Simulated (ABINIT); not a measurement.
Single-point calculation of GaSb

- system: GaSb (I-4m2, 2 atoms in the cell)
- method: Kohn-Sham DFT of a periodic cell, PBE, PseudoDojo NC SR PBE v0.4.1 standard, no spin polarisation (ABINIT 10.8.3)

The structure derives from a Materials Project entry.

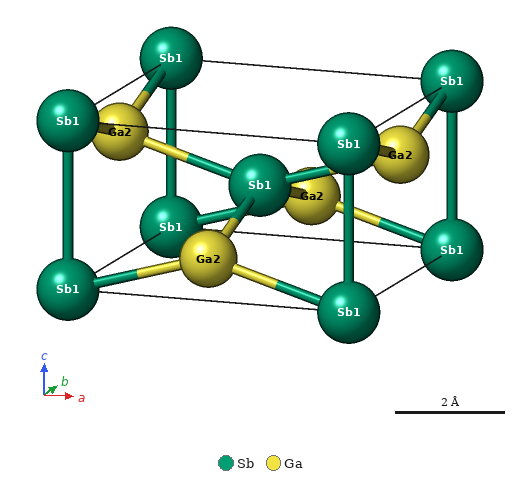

**Figure 1.** The structure (ball-and-stick view of the cell 2 times as large as that of the calculation, set on its symmetry axes, seen slightly off an axis; atoms are numbered from 1 in the order of the input).

Input file
```
# Pseudopotentials
pp_dirpath "./"
pseudos "Sb.upf, Ga.upf"

# Structure
acell 7.9487969262 7.9487969262 7.9487969262
rprim
    -0.6545941745     0.6545941745     0.3781705084
     0.6545941745    -0.6545941745     0.3781705084
     0.6545941745     0.6545941745    -0.3781705084
ntypat 2
znucl 51 31
natom 2
typat 1 2
xred
     0.0000000000     0.0000000000     0.0000000000
     0.7500000000     0.2500000000     0.5000000000

# Plane-wave basis
ecut 40.0

# k points
kptopt 1
ngkpt 8 8 8
nshiftk 1
shiftk 0.0 0.0 0.0

# Exchange and correlation
ixc 11

# Bands and occupations
nband 18
occopt 3
tsmear 0.05 eV

# SCF cycle
nstep 100
tolvrs 1.0e-10

# Output
iomode 3
prtwf 0
prtden 0
prteig 0
prtebands 0
```

Machine: 4 threads of Arm Neoverse V2, 24 GiB of memory available, shared host.

Launched with:
```bash
mpirun --bind-to none -np 4 abinit run.abi > log 2>&1
```

What the program printed
```
.Version 10.8.3 of ABINIT
 Symmetries : space group I-4 m 2 (#119); Bravais tI (body-center tetrag.)
================================================================================
 Values of the parameters that define the memory need of the present run
     intxc =       0    ionmov =       0      iscf =       7    lmnmax =       6
     lnmax =       6     mgfft =      48  mpssoang =       3    mqgrid =    3001
     natom =       2  nloc_mem =       1    nspden =       1   nspinor =       1
    nsppol =       1      nsym =       8    n1xccc =    2501    ntypat =       2
    occopt =       3   xclevel =       2
       mpw =        3962          nfft =      110592          nkpt =          59
================================================================================
================================================================================

--------------------------------------------------------------------------------
------------- Echo of variables that govern the present computation ------------
--------------------------------------------------------------------------------
 -outvars: echo values of preprocessed input variables --------
            acell      7.9487969262E+00  7.9487969262E+00  7.9487969262E+00 Bohr
              amu      1.21753000E+02  6.97230000E+01
             ecut      4.00000000E+01 Hartree
                       outvar_i_n : Printing only first  50 k-points.
              ixc          11
                       outvar_i_n : Printing only first  50 k-points.
         kptrlatt        8    0    0      0    8    0      0    0    8
          kptrlen      4.80960092E+01
            natom           2
            nband          18
            ngfft          48      48      48
             nkpt          59
            nstep         100
             nsym           8
           ntypat           2
                       prtocc : prtvol=0, do not print more k-points.
           occopt           3
           prtden           0
        prtebands           0
           prteig           0
            prtwf           0
            rprim     -6.5459417450E-01  6.5459417450E-01  3.7817050840E-01
                       6.5459417450E-01 -6.5459417450E-01  3.7817050840E-01
                       6.5459417450E-01  6.5459417450E-01 -3.7817050840E-01
          spgroup         119
           tolvrs      1.00000000E-10
           tsmear      1.83746611E-03 Hartree
            typat      1  2
                       outvars : Printing only first  50 k-points.
           xangst      0.0000000000E+00  0.0000000000E+00  0.0000000000E+00
                       8.2155598227E-17  2.7534339981E+00  7.9535349952E-01
            xcart      0.0000000000E+00  0.0000000000E+00  0.0000000000E+00
                       1.5525158036E-16  5.2032361622E+00  1.5030002874E+00
             xred      0.0000000000E+00  0.0000000000E+00  0.0000000000E+00
                       7.5000000000E-01  2.5000000000E-01  5.0000000000E-01
            znucl       51.00000   31.00000

================================================================================

 chkinp: Checking input parameters for consistency.

================================================================================
== DATASET  1 ==================================================================

--- !DatasetInfo
iteration_state: {dtset: 1, }
dimensions: {natom: 2, nkpt: 59, mband: 18, nsppol: 1, nspinor: 1, nspden: 1, mpw: 3962, }
cutoff_energies: {ecut:  40.0, pawecutdg:  -1.0, }
electrons: {nelect:   2.80000000E+01, charge:   0.00000000E+00, occopt:   3.00000000E+00, tsmear:   1.83746611E-03, }
meta: {optdriver: 0, ionmov: 0, optcell: 0, iscf: 7, paral_kgb: 0, }
...

 Exchange-correlation functional for the present dataset will be:
  GGA: Perdew-Burke-Ernzerhof functional - ixc=11
  J.P.Perdew, K.Burke, M.Ernzerhof, PRL 77, 3865 (1996)

 Real(R)+Recip(G) space primitive vectors, cartesian coordinates (Bohr,Bohr^-1):
 R(1)= -5.2032362  5.2032362  3.0060006  G(1)=  0.0000000  0.0960940  0.1663340
 R(2)=  5.2032362 -5.2032362  3.0060006  G(2)=  0.0960940  0.0000000  0.1663340
 R(3)=  5.2032362  5.2032362 -3.0060006  G(3)=  0.0960940  0.0960940  0.0000000
 Unit cell volume ucvol=  3.2553383E+02 bohr^3
 Angles (23,13,12)=  9.82222294E+01  9.82222294E+01  1.35559189E+02 degrees

 getcut: wavevector=  0.0000  0.0000  0.0000  ngfft=  48  48  48
         ecut(hartree)=     40.000   => boxcut(ratio)=   2.12163

--- Pseudopotential description ------------------------------------------------
- pspini: atom type   1  psp file is ./Sb.upf
12 -101130 2 -1 1434                          pspcod,pspxc,lmax,lloc,mmax
     nproj     2     2     2

- pspini: atom type   2  psp file is ./Ga.upf
12 -101130 2 -1 1902                          pspcod,pspxc,lmax,lloc,mmax
     nproj     2     2     2

   1.43779892E+03                                ecore*ucvol(ha*bohr**3)
--------------------------------------------------------------------------------

================================================================================

--- !BeginCycle
iteration_state: {dtset: 1, }
solver: {iscf: 7, nstep: 100, nline: 4, wfoptalg: 0, }
tolerances: {tolvrs: 1.00E-10, }
...

     iter   Etot(hartree)      deltaE(h)  residm     vres2
 ETOT  1  -164.91469917295    -1.649E+02 7.162E-01 3.450E+03
 ETOT  2  -166.91149117675    -1.997E+00 1.477E-01 5.376E+03
 ETOT  3  -167.32924891641    -4.178E-01 1.879E-01 9.928E+02
 ETOT  4  -167.39640215093    -6.715E-02 3.929E-02 3.044E+02
 ETOT  5  -167.42150439904    -2.510E-02 6.069E-03 4.521E+01
 ETOT  6  -167.42535024461    -3.846E-03 2.903E-03 6.092E+00
 ETOT  7  -167.42587910875    -5.289E-04 1.743E-03 6.583E-01
 ETOT  8  -167.42593842927    -5.932E-05 6.654E-04 4.242E-02
 ETOT  9  -167.42594245739    -4.028E-06 5.654E-04 3.477E-03
 ETOT 10  -167.42594278383    -3.264E-07 4.075E-04 2.013E-06
 ETOT 11  -167.42594278750    -3.672E-09 1.638E-04 2.088E-08
 ETOT 12  -167.42594278792    -4.167E-10 2.236E-04 1.298E-07
 ETOT 13  -167.42594278800    -8.299E-11 4.590E-05 2.501E-09
 ETOT 14  -167.42594278801    -8.981E-12 1.156E-04 5.548E-09
 ETOT 15  -167.42594278802    -5.201E-12 1.895E-05 2.178E-10
 ETOT 16  -167.42594278802    -4.093E-12 5.795E-05 6.303E-11

 At SCF step   16       vres2   =  6.30E-11 < tolvrs=  1.00E-10 =>converged.

 Cartesian components of stress tensor (hartree/bohr^3)
  sigma(1 1)=  4.44070277E-06  sigma(3 2)=  0.00000000E+00
  sigma(2 2)=  4.44070277E-06  sigma(3 1)=  0.00000000E+00
  sigma(3 3)= -2.75185143E-05  sigma(2 1)=  0.00000000E+00

--- !ResultsGS
iteration_state: {dtset: 1, }
comment   : Summary of ground state results
lattice_vectors:
- [ -5.2032362,   5.2032362,   3.0060006, ]
- [  5.2032362,  -5.2032362,   3.0060006, ]
- [  5.2032362,   5.2032362,  -3.0060006, ]
lattice_lengths: [   7.94880,    7.94880,    7.94880, ]
lattice_angles: [ 98.222,  98.222, 135.559, ] # degrees, (23, 13, 12)
lattice_volume:   3.2553383E+02
convergence: {deltae: -4.093E-12, res2:  6.303E-11, residm:  5.795E-05, diffor: null, }
etotal    :  -1.67425943E+02
entropy   :   0.00000000E+00
fermie    :   2.33669931E-01
cartesian_stress_tensor: # hartree/bohr^3
- [  4.44070277E-06,   0.00000000E+00,   0.00000000E+00, ]
- [  0.00000000E+00,   4.44070277E-06,   0.00000000E+00, ]
- [  0.00000000E+00,   0.00000000E+00,  -2.75185143E-05, ]
pressure_GPa:   1.8277E-01
xred      :
- [  0.0000E+00,   0.0000E+00,   0.0000E+00, Sb]
- [  7.5000E-01,   2.5000E-01,   5.0000E-01, Ga]
cartesian_forces: # hartree/bohr
- [  6.57606933E-30,   5.55270408E-30,  -1.25965789E-29, ]
- [ -6.57606933E-30,  -5.55270408E-30,   1.25965789E-29, ]
force_length_stats: {min:   1.52561794E-29, max:   1.52561794E-29, mean:   1.52561794E-29, }
...

 Integrated electronic density in atomic spheres:
 ------------------------------------------------
 Atom  Sphere_radius  Integrated_density
    1        2.00000         11.19522662
    2        2.00000         10.75384273
================================================================================

 ----iterations are completed or convergence reached----

 Mean square residual over all n,k,spin=   65.080E-09; max=  57.954E-06
 reduced coordinates (array xred) for    2 atoms
       0.000000000000      0.000000000000      0.000000000000
       0.750000000000      0.250000000000      0.500000000000
 rms dE/dt=  1.0212E-28; max dE/dt=  2.0195E-28; dE/dt below (all hartree)
    1      -0.000000000000     -0.000000000000      0.000000000000
    2      -0.000000000000     -0.000000000000      0.000000000000

 cartesian coordinates (angstrom) at end:
    1      0.00000000000000     0.00000000000000     0.00000000000000
    2      0.00000000000000     2.75343399810092     0.79535349951978

 cartesian forces (hartree/bohr) at end:
    1      0.00000000000000     0.00000000000000    -0.00000000000000
    2     -0.00000000000000    -0.00000000000000     0.00000000000000
 frms,max,avg= 8.8081593E-30 1.2596579E-29   0.000E+00  0.000E+00  0.000E+00 h/b

 cartesian forces (eV/Angstrom) at end:
    1      0.00000000000000     0.00000000000000    -0.00000000000000
    2     -0.00000000000000    -0.00000000000000     0.00000000000000
 frms,max,avg= 4.5293376E-28 6.4774213E-28   0.000E+00  0.000E+00  0.000E+00 e/A
 length scales=  7.948796926200  7.948796926200  7.948796926200 bohr
              =  4.206322184587  4.206322184587  4.206322184587 angstroms
 Fermi (or HOMO) energy (hartree) =   0.23367   Average Vxc (hartree)=  -0.39058
 Eigenvalues (hartree) for nkpt=  59  k points:
 kpt#   1, nband= 18, wtk=  0.00195, kpt=  0.0000  0.0000  0.0000 (reduced coord)
  -0.83253   -0.82925   -0.82925   -0.82919   -0.82919   -0.31577   -0.31300   -0.31288
  -0.31180   -0.31180   -0.20420    0.12625    0.16631    0.16631    0.36134    0.41829
   0.49629    0.49630
      occupation numbers for kpt#   1
   2.00000    2.00000    2.00000    2.00000    2.00000    2.00000    2.00000    2.00000
   2.00000    2.00000    2.00000    2.00000    2.00000    2.00000    0.00000    0.00000
   0.00000    0.00000
 prteigrs : prtvol=0 or 1, do not print more k-points.

--- !EnergyTerms
iteration_state     : {dtset: 1, }
comment             : Components of total free energy in Hartree
kinetic             :  1.15913260860490E+02
hartree             :  4.17210020970872E+01
xc                  : -4.36662309911732E+01
Ewald energy        : -1.02828555355311E+02
psp_core            :  4.41674194069311E+00
local_psp           : -1.25342175927871E+02
non_local_psp       : -5.76397819767708E+01
internal            : -1.67425739352856E+02
'-kT*entropy'       : -2.03435167222808E-04
total_energy        : -1.67425942788023E+02
total_energy_eV     : -4.55589199680241E+03
band_energy         : -1.09767420443182E+01
...

 Cartesian components of stress tensor (hartree/bohr^3)
  sigma(1 1)=  4.44070277E-06  sigma(3 2)=  0.00000000E+00
  sigma(2 2)=  4.44070277E-06  sigma(3 1)=  0.00000000E+00
  sigma(3 3)= -2.75185143E-05  sigma(2 1)=  0.00000000E+00

-Cartesian components of stress tensor (GPa)         [Pressure=  1.8277E-01 GPa]
- sigma(1 1)=  1.30649986E-01  sigma(3 2)=  0.00000000E+00
- sigma(2 2)=  1.30649986E-01  sigma(3 1)=  0.00000000E+00
- sigma(3 3)= -8.09622642E-01  sigma(2 1)=  0.00000000E+00

== END DATASET(S) ==============================================================
================================================================================

 -outvars: echo values of variables after computation  --------
            acell      7.9487969262E+00  7.9487969262E+00  7.9487969262E+00 Bohr
           etotal     -1.6742594279E+02
            fcart      6.5760693341E-30  5.5527040775E-30 -1.2596578912E-29
                      -6.5760693341E-30 -5.5527040775E-30  1.2596578912E-29
            rprim     -6.5459417450E-01  6.5459417450E-01  3.7817050840E-01
                       6.5459417450E-01 -6.5459417450E-01  3.7817050840E-01
                       6.5459417450E-01  6.5459417450E-01 -3.7817050840E-01
           strten      4.4407027720E-06  4.4407027720E-06 -2.7518514287E-05
                       0.0000000000E+00  0.0000000000E+00  0.0000000000E+00
           xangst      0.0000000000E+00  0.0000000000E+00  0.0000000000E+00
                       8.2155598227E-17  2.7534339981E+00  7.9535349952E-01
             xred      0.0000000000E+00  0.0000000000E+00  0.0000000000E+00
                       7.5000000000E-01  2.5000000000E-01  5.0000000000E-01
 Calculation completed.
```

Results in brief

```json
{"quantity": "outcome", "value": "converged"}
{"quantity": "space group (tolerance 0.01 Å)", "value": "I-4m2 (119)"}
{"quantity": "electrons treated", "value": "28"}
{"quantity": "free energy", "value": "−4555.8920 eV"}
{"quantity": "Fermi energy", "value": "6.358 eV"}
{"quantity": "gap on the k-point mesh", "value": "none (metallic)"}
{"quantity": "pressure", "value": "0.18 GPa"}
{"quantity": "largest force (length of the vector)", "value": "under 0.001 eV/Å"}
{"quantity": "wall time", "value": "50 s (CPU time 3.3 min)"}
{"quantity": "peak memory", "value": "0.4 GiB"}
```
